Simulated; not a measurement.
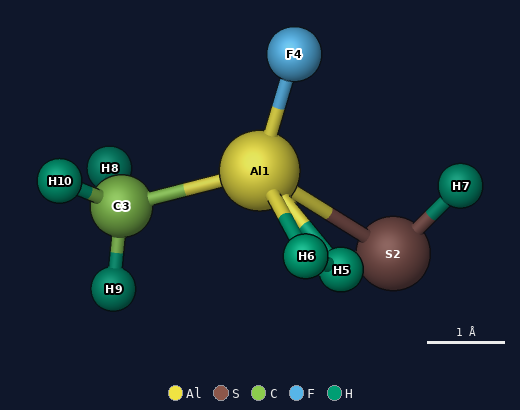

Fig. 1: The structure as given in the input (ball-and-stick view, seen at a tilt; atoms are numbered from 1 in the order of the input). Sticks mark near contacts. Bond lengths as drawn: Al–C 1.94 Å, Al–F 1.66 Å, Al–H 1.82 to 1.83 Å, Al–S 2.31 Å, C–H 1.09 to 1.10 Å, H–H 0.77 Å and H–S 1.35 Å.

CH6AlFS: geometry relaxation

The run: geometry relaxation of CH6AlFS. Method and program: RKS PBE0-D4/def2-TZVP.

The geometry is a transition state displaced along its imaginary mode. The reaction was set up to form Al1–H6 and S2–H5 and to break Al1–S2 and H5–H6 (atoms counted from 1 in the order of the input); sticks are drawn by distance alone. Figures and captions count atoms from 1; the log counts them from 0 in places.

### The input
```yaml
crystal:
  periodic: [false, false, false]
  atoms:
    - {symbol: Al, position_ang: [0.057640, 0.118514, 0.478198]}
    - {symbol: S, position_ang: [1.689569, 1.248892, -0.705510]}
    - {symbol: C, position_ang: [-1.532364, -0.399521, -0.500125]}
    - {symbol: F, position_ang: [0.051812, 0.567272, 2.073639]}
    - {symbol: H, position_ang: [1.664335, -0.569945, -0.017897]}
    - {symbol: H, position_ang: [1.358880, -1.162751, 0.367835]}
    - {symbol: H, position_ang: [2.297498, 1.583380, 0.449017]}
    - {symbol: H, position_ang: [-2.119781, 0.519715, -0.643831]}
    - {symbol: H, position_ang: [-1.284954, -0.779581, -1.495059]}
    - {symbol: H, position_ang: [-2.182636, -1.125975, -0.006166]}
basis:
  gaussian: {orbitals: def2-TZVP}
hamiltonian: {xc: pbe0, dispersion: d4}
relax: {f_tol: 0.005, max_steps: 200}
```

Hardware: 4 threads of Arm Neoverse V2, 23 GiB of memory available, shared host.

Run as:
```bash
dft run in.yaml --threads 4 --pin off --events-out ev --progress --plain --max-ram 9574MiB
```

### Log
```
Functional definition: PBE0
  name "PBE0"
  cite "Adamo & Barone, J. Chem. Phys. 110, 6158 (1999) doi:10.1063/1.478522"
  cite "Perdew, Burke & Ernzerhof, Phys. Rev. Lett. 77, 3865 (1996) doi:10.1103/PhysRevLett.77.3865"
  parent pbe
  parameter a = 0.25
  parameter kappa = 0.804
  parameter beta = 0.06672455060314922
  exchange = (1 - a)*pbe_x(kappa = kappa, mu = beta*pi^2/3) + a*exact_x
  correlation = pbe_c(beta = beta)
1150 factors; their error is unknown
mean field evaluation 1: about -21270.0117 eV, gradient 6.2e1 eV
mean field evaluation 2: about -21265.0524 eV, gradient 8.0e1 eV
mean field evaluation 4: about -21277.5436 eV, gradient 3.7e0 eV
mean field evaluation 8: about -21277.5731 eV, gradient 2.8e-2 eV
mean field evaluation 16: about -21277.6135 eV, gradient 2.8e-5 eV
mean field -21277.61351912 eV, -781.9378743433 hartree, gradient 2.8e-5 eV, S^2 0.000000; 0 other end points of the search recorded, 0 dependent functions left out
the calculation of the forces begins
reference -21277.61355058 eV, -781.9378754995 hartree; 25, 25 occupied and 147, 147 virtual orbitals, 1150 factors
relax step   1: F+E_penalty+E_count = -21277.77161829 eV  Δ(F+E_penalty+E_count) = +0.000e0 eV  max|allowed force component| = 1.791e0 eV/Å  Δτ_max = 0.0000 Å  (27 SCF iters, accepted)
these checks for a lower state are left out or cut short: starts, cluster_reference, orbital_swaps, neighbouring_geometries, increment
1150 factors; their error is unknown
mean field -21278.00537646 eV, -781.9522748349 hartree, gradient 2.7e-5 eV, S^2 0.000000; 0 other end points of the search recorded, 0 dependent functions left out
[... from here on the field's lines of each further geometry are left out, up to the last ...]
relax step   2: F+E_penalty+E_count = -21278.16297753 eV  Δ(F+E_penalty+E_count) = -3.914e-1 eV  max|allowed force component| = 1.130e0 eV/Å  Δτ_max = 0.1921 Å  (34 SCF iters, accepted)
relax step   3: F+E_penalty+E_count = -21278.36294513 eV  Δ(F+E_penalty+E_count) = -2.000e-1 eV  max|allowed force component| = 1.137e0 eV/Å  Δτ_max = 0.1948 Å  (30 SCF iters, accepted)
relax step   4: F+E_penalty+E_count = -21278.47072224 eV  Δ(F+E_penalty+E_count) = -1.078e-1 eV  max|allowed force component| = 5.100e-1 eV/Å  Δτ_max = 0.1942 Å  (29 SCF iters, accepted)
relax step   5: F+E_penalty+E_count = -21278.49789078 eV  Δ(F+E_penalty+E_count) = -2.717e-2 eV  max|allowed force component| = 1.862e-1 eV/Å  Δτ_max = 0.1679 Å  (30 SCF iters, accepted)
relax step   6: F+E_penalty+E_count = -21278.50139009 eV  Δ(F+E_penalty+E_count) = -3.499e-3 eV  max|allowed force component| = 1.061e-1 eV/Å  Δτ_max = 0.0803 Å  (30 SCF iters, accepted)
relax step   7: F+E_penalty+E_count = -21278.50392497 eV  Δ(F+E_penalty+E_count) = -2.535e-3 eV  max|allowed force component| = 5.549e-2 eV/Å  Δτ_max = 0.0455 Å  (29 SCF iters, accepted)
relax step   8: F+E_penalty+E_count = -21278.50426528 eV  Δ(F+E_penalty+E_count) = -3.403e-4 eV  max|allowed force component| = 3.345e-2 eV/Å  Δτ_max = 0.0159 Å  (31 SCF iters, accepted)
relax step   9: F+E_penalty+E_count = -21278.50445700 eV  Δ(F+E_penalty+E_count) = -1.917e-4 eV  max|allowed force component| = 1.273e-2 eV/Å  Δτ_max = 0.0115 Å  (31 SCF iters, accepted)
relax step  10: F+E_penalty+E_count = -21278.50469464 eV  Δ(F+E_penalty+E_count) = -2.376e-4 eV  max|allowed force component| = 3.511e-2 eV/Å  Δτ_max = 0.0346 Å  (29 SCF iters, accepted)
relax step  11: F+E_penalty+E_count = -21278.50483687 eV  Δ(F+E_penalty+E_count) = -1.422e-4 eV  max|allowed force component| = 3.932e-2 eV/Å  Δτ_max = 0.0208 Å  (29 SCF iters, accepted)
relax step  12: F+E_penalty+E_count = -21278.50500044 eV  Δ(F+E_penalty+E_count) = -1.636e-4 eV  max|allowed force component| = 3.372e-2 eV/Å  Δτ_max = 0.0480 Å  (29 SCF iters, accepted)
relax step  13: F+E_penalty+E_count = -21278.50509982 eV  Δ(F+E_penalty+E_count) = -9.939e-5 eV  max|allowed force component| = 2.727e-2 eV/Å  Δτ_max = 0.0072 Å  (31 SCF iters, accepted)
relax step  14: F+E_penalty+E_count = -21278.50516678 eV  Δ(F+E_penalty+E_count) = -6.696e-5 eV  max|allowed force component| = 2.321e-2 eV/Å  Δτ_max = 0.0085 Å  (31 SCF iters, accepted)
relax step  15: F+E_penalty+E_count = -21278.50522316 eV  Δ(F+E_penalty+E_count) = -5.638e-5 eV  max|allowed force component| = 1.081e-2 eV/Å  Δτ_max = 0.0101 Å  (30 SCF iters, accepted)
relax step  16: F+E_penalty+E_count = -21278.50525254 eV  Δ(F+E_penalty+E_count) = -2.938e-5 eV  max|allowed force component| = 1.382e-2 eV/Å  Δτ_max = 0.0143 Å  (30 SCF iters, accepted)
relax step  17: F+E_penalty+E_count = -21278.50526795 eV  Δ(F+E_penalty+E_count) = -1.541e-5 eV  max|allowed force component| = 1.262e-2 eV/Å  Δτ_max = 0.0073 Å  (31 SCF iters, accepted)
relax step  18: F+E_penalty+E_count = -21278.50528724 eV  Δ(F+E_penalty+E_count) = -1.928e-5 eV  max|allowed force component| = 9.665e-3 eV/Å  Δτ_max = 0.0109 Å  (30 SCF iters, accepted)
relax step  19: F+E_penalty+E_count = -21278.50529535 eV  Δ(F+E_penalty+E_count) = -8.113e-6 eV  max|allowed force component| = 8.469e-3 eV/Å  Δτ_max = 0.0069 Å  (31 SCF iters, accepted)
relax step  20: F+E_penalty+E_count = -21278.50528942 eV  Δ(F+E_penalty+E_count) = +5.930e-6 eV  max|allowed force component| = 7.123e-3 eV/Å  Δτ_max = 0.0088 Å  (31 SCF iters, rejected (line search))
the calculation of the forces begins
reference -21278.34903435 eV, -781.9649040295 hartree; 25, 25 occupied and 147, 147 virtual orbitals, 1150 factors
relax step  21: F+E_penalty+E_count = -21278.50530133 eV  Δ(F+E_penalty+E_count) = -5.982e-6 eV  max|allowed force component| = 4.595e-3 eV/Å  Δτ_max = 0.0043 Å  (23 SCF iters, accepted)
1150 factors; their error is unknown
mean field evaluation 160: about -21270.6741 eV, gradient 6.2e1 eV
```

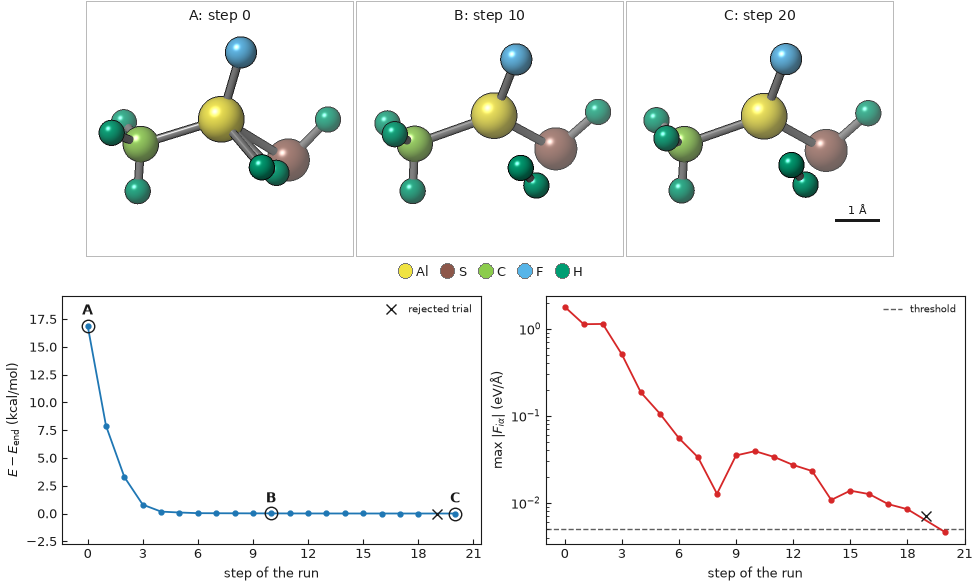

Fig. 2: Frames of the relaxation (ball-and-stick view, seen at a tilt) above the curves, on which the letters mark them (the first geometry is step 0 here and step 1 in the log).

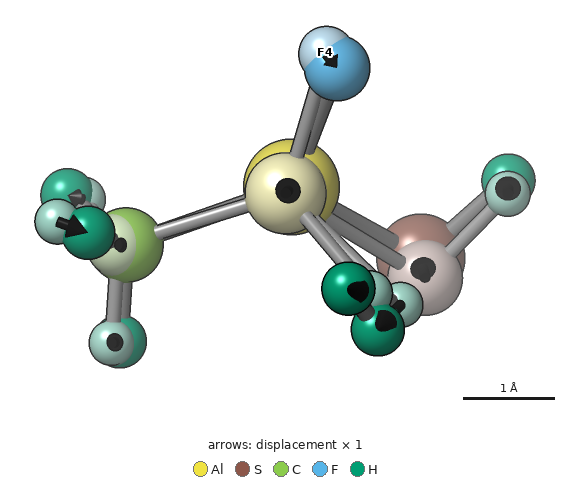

Fig. 3: Start (faint) and end (solid) with the displacements as black arrows, at true length (ball-and-stick view, seen at a tilt). The two geometries are laid on each other by the best rigid fit. After 20 geometry steps the energy has fallen by 16.9 kcal/mol. The largest force component goes from 1.8 to 0.0046 eV/Å. The line search rejected the trial step at point 19 (counted from 0) and went back. The atom that moves furthest after the best rigid fit is H5 (0.82 Å). By element the largest moves are H 0.82 Å, S 0.46 Å, Al 0.41 Å, F 0.20 Å, C 0.14 Å. Among the contacts that change: Al1–H6 1.829 → 2.456 Å, Al1–H5 1.817 → 2.422 Å, Al1–S2 2.311 → 2.184 Å, H5–H6 0.770 → 0.753 Å. Among the angles that change: S2–Al1–C3 116.8° → 122.1°, S2–Al1–F4 111.3° → 116.3°, Al1–C3–H10 116.0° → 111.5°. (Atoms are counted from 1 in the order of the input.)

```
mean field -21278.34900244 eV, -781.9649028567 hartree, gradient 2.6e-5 eV, S^2 0.000000; 1 other end points of the search recorded, 0 dependent functions left out
the calculation of the forces begins
reference -21278.34903435 eV, -781.9649040295 hartree; 25, 25 occupied and 147, 147 virtual orbitals, 1150 factors
Total energy: -21278.50533325 eV, -781.9706479078 hartree
Atom 0 at     0.066906     0.509118     0.339244 Å, force     0.001194    -0.001596     0.000593 eV/Å
Atom 1 at     1.549555     1.686943    -0.748885 Å, force    -0.000061     0.000670    -0.001275 eV/Å
Atom 2 at    -1.457096    -0.289789    -0.540867 Å, force    -0.004595    -0.000692     0.001082 eV/Å
Atom 3 at     0.206822     0.498505     1.987942 Å, force     0.000150     0.000934     0.000659 eV/Å
Atom 4 at     1.565173    -1.378287     0.094563 Å, force    -0.000475     0.000030     0.000565 eV/Å
Atom 5 at     1.157647    -1.667952     0.657292 Å, force     0.000360    -0.000085    -0.000539 eV/Å
Atom 6 at     2.231222     1.979395     0.372619 Å, force     0.000724     0.000305     0.000829 eV/Å
Atom 7 at    -2.286333     0.421726    -0.599536 Å, force     0.000753    -0.000018    -0.000237 eV/Å
Atom 8 at    -1.215311    -0.592205    -1.563123 Å, force     0.000986     0.000046    -0.001032 eV/Å
Atom 9 at    -1.818585    -1.167455     0.000852 Å, force     0.000963     0.000406    -0.000645 eV/Å
Dipole moment:    -0.075516    -0.252393    -0.117369 e Å
```

### Trajectory as extended XYZ (Å, eV, eV/Å), 10 of the 21 frames kept, from step=1 to step=21
```
10
Properties=species:S:1:pos:R:3:forces:R:3 step=1 energy=-21277.77162
Al    0.0576    0.1185    0.4782   -0.0553   1.1572  -0.3783
S     1.6896    1.2489   -0.7055   -0.4103   0.7361  -0.0434
C    -1.5324   -0.3995   -0.5001    0.0235  -0.0314   0.0084
F     0.0518    0.5673    2.0736    0.0816  -0.2829  -0.0971
H     1.6643   -0.5699   -0.0179    0.6202   0.3184  -0.4304
H     1.3589   -1.1628    0.3678   -0.4424  -1.7912   0.9391
H     2.2975    1.5834    0.4490    0.0049  -0.0048  -0.0569
H    -2.1198    0.5197   -0.6438    0.0928  -0.1174   0.0237
H    -1.2850   -0.7796   -1.4951   -0.0061  -0.0067   0.0087
H    -2.1826   -1.1260   -0.0062    0.0910   0.0226   0.0261
10
Properties=species:S:1:pos:R:3:forces:R:3 step=3 energy=-21278.36295
Al    0.0694    0.3598    0.3801   -0.3309   0.0060   0.7528
S     1.5436    1.5268   -0.7107    0.4347   0.3872   0.0279
C    -1.4887   -0.3481   -0.5270   -0.0685   0.0692   0.0438
F     0.1374    0.4515    2.0550   -0.0011  -0.0712  -0.5874
H     1.6292   -0.8789    0.0777   -0.5739  -1.1374   0.7114
H     1.2254   -1.4385    0.5079    0.6588   0.7981  -0.6549
H     2.3374    1.7107    0.3765   -0.2508  -0.0354  -0.2607
H    -2.1812    0.4894   -0.6924    0.0203  -0.1326  -0.0041
H    -1.2443   -0.7593   -1.5099    0.0129   0.0066   0.0018
H    -2.0282   -1.1132    0.0428    0.0985   0.1095  -0.0307
10
Properties=species:S:1:pos:R:3:forces:R:3 step=5 energy=-21278.49789
Al    0.0643    0.4754    0.3589   -0.0990   0.0332   0.1862
S     1.5121    1.7054   -0.7194    0.1081  -0.0011   0.0694
C    -1.4698   -0.3031   -0.5273   -0.1036   0.0355  -0.0185
F     0.1809    0.4650    2.0155    0.0323  -0.0228  -0.1741
H     1.6285   -1.2341    0.0999    0.0172  -0.0329  -0.0112
H     1.1883   -1.6682    0.5319   -0.0155   0.0238   0.0081
H     2.2707    1.9113    0.3769   -0.0917  -0.0035  -0.0797
H    -2.2269    0.4685   -0.7249    0.1003  -0.0954   0.0351
H    -1.2024   -0.7416   -1.4931    0.0058   0.0075   0.0182
H    -1.9457   -1.0786    0.0819    0.0461   0.0556  -0.0334
10
Properties=species:S:1:pos:R:3:forces:R:3 step=8 energy=-21278.50426
Al    0.0684    0.4995    0.3534    0.0021   0.0140   0.0089
S     1.5230    1.7234   -0.7248    0.0051  -0.0116   0.0244
C    -1.4587   -0.2943   -0.5268   -0.0334   0.0081  -0.0116
F     0.2264    0.4558    2.0005    0.0028   0.0021  -0.0179
H     1.6026   -1.3421    0.0704   -0.0201  -0.0127   0.0144
H     1.1464   -1.6912    0.5585    0.0204   0.0148  -0.0158
H     2.2169    1.9965    0.3951   -0.0124  -0.0039  -0.0156
H    -2.2249    0.4612   -0.7309    0.0276  -0.0226   0.0106
H    -1.1817   -0.7391   -1.4870    0.0010   0.0072   0.0159
H    -1.9185   -1.0697    0.0916    0.0070   0.0046  -0.0133
10
Properties=species:S:1:pos:R:3:forces:R:3 step=10 energy=-21278.50469
Al    0.0644    0.5033    0.3560    0.0127   0.0059  -0.0064
S     1.5280    1.7060   -0.7306    0.0051   0.0060   0.0004
C    -1.4576   -0.2911   -0.5286   -0.0351  -0.0189  -0.0009
F     0.2199    0.4681    2.0026    0.0012   0.0020   0.0030
H     1.5914   -1.3492    0.0668   -0.0048  -0.0015   0.0026
H     1.1568   -1.6862    0.5811    0.0025   0.0016   0.0001
H     2.2166    1.9914    0.3884    0.0042   0.0012   0.0025
H    -2.2396    0.4536   -0.7045    0.0057   0.0091  -0.0002
H    -1.1814   -0.7048   -1.5023    0.0042   0.0031  -0.0005
H    -1.8985   -1.0911    0.0711    0.0042  -0.0084  -0.0007
10
Properties=species:S:1:pos:R:3:forces:R:3 step=12 energy=-21278.50500
Al    0.0626    0.5078    0.3503    0.0198  -0.0031  -0.0088
S     1.5341    1.6985   -0.7387    0.0021   0.0071  -0.0148
C    -1.4580   -0.2904   -0.5343   -0.0337  -0.0020  -0.0152
F     0.2184    0.4807    1.9965   -0.0060   0.0021   0.0235
H     1.5690   -1.3635    0.0759   -0.0218  -0.0224   0.0324
H     1.1616   -1.6760    0.6282    0.0226   0.0221  -0.0337
H     2.2286    1.9836    0.3766   -0.0021  -0.0021   0.0080
H    -2.2662    0.4387   -0.6541    0.0226  -0.0173  -0.0014
H    -1.1901   -0.6458   -1.5336   -0.0115   0.0090   0.0120
H    -1.8600   -1.1336    0.0332    0.0080   0.0066  -0.0020
10
Properties=species:S:1:pos:R:3:forces:R:3 step=14 energy=-21278.50517
Al    0.0668    0.5057    0.3459   -0.0003  -0.0034  -0.0107
S     1.5371    1.6997   -0.7425   -0.0029  -0.0040   0.0105
C    -1.4580   -0.2908   -0.5362    0.0157  -0.0232   0.0134
F     0.2189    0.4803    1.9933   -0.0020   0.0033   0.0019
H     1.5695   -1.3698    0.0804   -0.0025  -0.0018   0.0019
H     1.1592   -1.6684    0.6366    0.0032   0.0005  -0.0030
H     2.2246    1.9820    0.3782    0.0022   0.0024  -0.0034
H    -2.2665    0.4376   -0.6438   -0.0184   0.0120   0.0000
H    -1.1981   -0.6369   -1.5402   -0.0015  -0.0011  -0.0015
H    -1.8533   -1.1394    0.0285    0.0063   0.0152  -0.0090
10
Properties=species:S:1:pos:R:3:forces:R:3 step=17 energy=-21278.50527
Al    0.0674    0.5067    0.3416   -0.0023   0.0018   0.0050
S     1.5447    1.6926   -0.7455    0.0007  -0.0010   0.0022
C    -1.4577   -0.2906   -0.5392   -0.0012   0.0072  -0.0111
F     0.2112    0.4913    1.9902   -0.0006  -0.0006  -0.0062
H     1.5635   -1.3772    0.0855   -0.0004  -0.0013   0.0021
H     1.1618   -1.6673    0.6523    0.0007   0.0013  -0.0022
H     2.2290    1.9822    0.3753   -0.0022  -0.0013  -0.0023
H    -2.2785    0.4294   -0.6177    0.0102  -0.0125   0.0027
H    -1.2087   -0.6109   -1.5548   -0.0043   0.0031   0.0126
H    -1.8329   -1.1562    0.0124   -0.0007   0.0034  -0.0029
10
Properties=species:S:1:pos:R:3:forces:R:3 step=19 energy=-21278.50529
Al    0.0670    0.5090    0.3391    0.0003  -0.0022   0.0049
S     1.5486    1.6889   -0.7481    0.0006   0.0005  -0.0019
C    -1.4571   -0.2899   -0.5408   -0.0085   0.0055  -0.0042
F     0.2074    0.4967    1.9878    0.0003   0.0012  -0.0021
H     1.5643   -1.3789    0.0925    0.0012   0.0002  -0.0009
H     1.1597   -1.6680    0.6576   -0.0010   0.0001   0.0005
H     2.2309    1.9798    0.3734    0.0004   0.0003   0.0008
H    -2.2850    0.4234   -0.6029    0.0061  -0.0052   0.0005
H    -1.2148   -0.5960   -1.5619    0.0006   0.0009   0.0027
H    -1.8210   -1.1649    0.0034    0.0000  -0.0013  -0.0001
10
Properties=species:S:1:pos:R:3:forces:R:3 step=21 energy=-21278.50530
Al    0.0669    0.5091    0.3392    0.0012  -0.0016   0.0006
S     1.5496    1.6869   -0.7489   -0.0001   0.0007  -0.0013
C    -1.4571   -0.2898   -0.5409   -0.0046  -0.0007   0.0011
F     0.2068    0.4985    1.9879    0.0001   0.0009   0.0007
H     1.5652   -1.3783    0.0946   -0.0005   0.0000   0.0006
H     1.1576   -1.6680    0.6573    0.0004  -0.0001  -0.0005
H     2.2312    1.9794    0.3726    0.0007   0.0003   0.0008
H    -2.2863    0.4217   -0.5995    0.0008   0.0000  -0.0002
H    -1.2153   -0.5922   -1.5631    0.0010   0.0000  -0.0010
H    -1.8186   -1.1675    0.0009    0.0010   0.0004  -0.0006
```

### Key numbers

| quantity | value |
| --- | --- |
| outcome | converged |
| total energy | −21278.5053 eV |
| mean-field energy | −21278.3490 eV |
| dispersion energy | −0.1563 eV |
| SCF solution under orbital rotations | stable |
| largest force (length of the vector) at the end | 0.005 eV/Å |
| dipole moment | 1.39 D |
| wall time | 43 s (CPU time 2.6 min) |
| peak memory | 0.41 GiB |
